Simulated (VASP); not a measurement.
# Hf₂Ni seen along its three axes

Hf₂Ni in the tetragonal space group I4/mcm, a = 6.315 Å and c = 5.146 Å. Cell and atoms were relaxed with PBEsol in VASP.

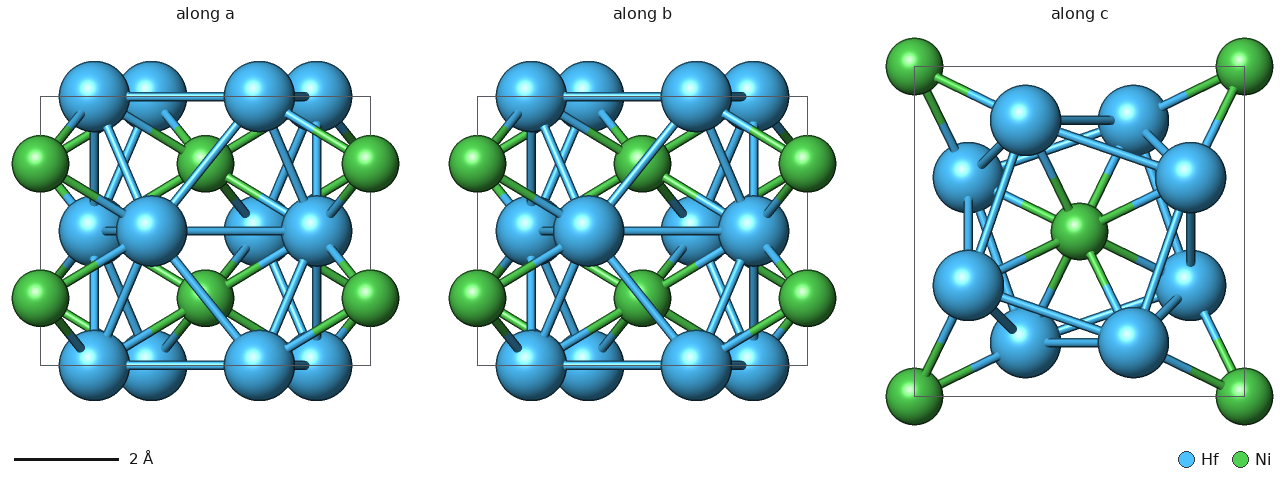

Down c the outline of the cell is a square, 6.32 Å on a side. The other two views show the cell's height c = 5.15 Å.

Atoms that lie behind one another merge in such a view: the 22 balls drawn show at 18 places down a, 18 places down b and 13 places down c.

The run (VASP, cell relaxation, PBEsol, spin-polarised, Hf2Ni, 6 atoms, k-mesh 5×5×5, cutoff 360 eV) took 98 s on 4 MPI ranks of Intel Xeon Platinum 8488C (Sapphire Rapids), shared host.
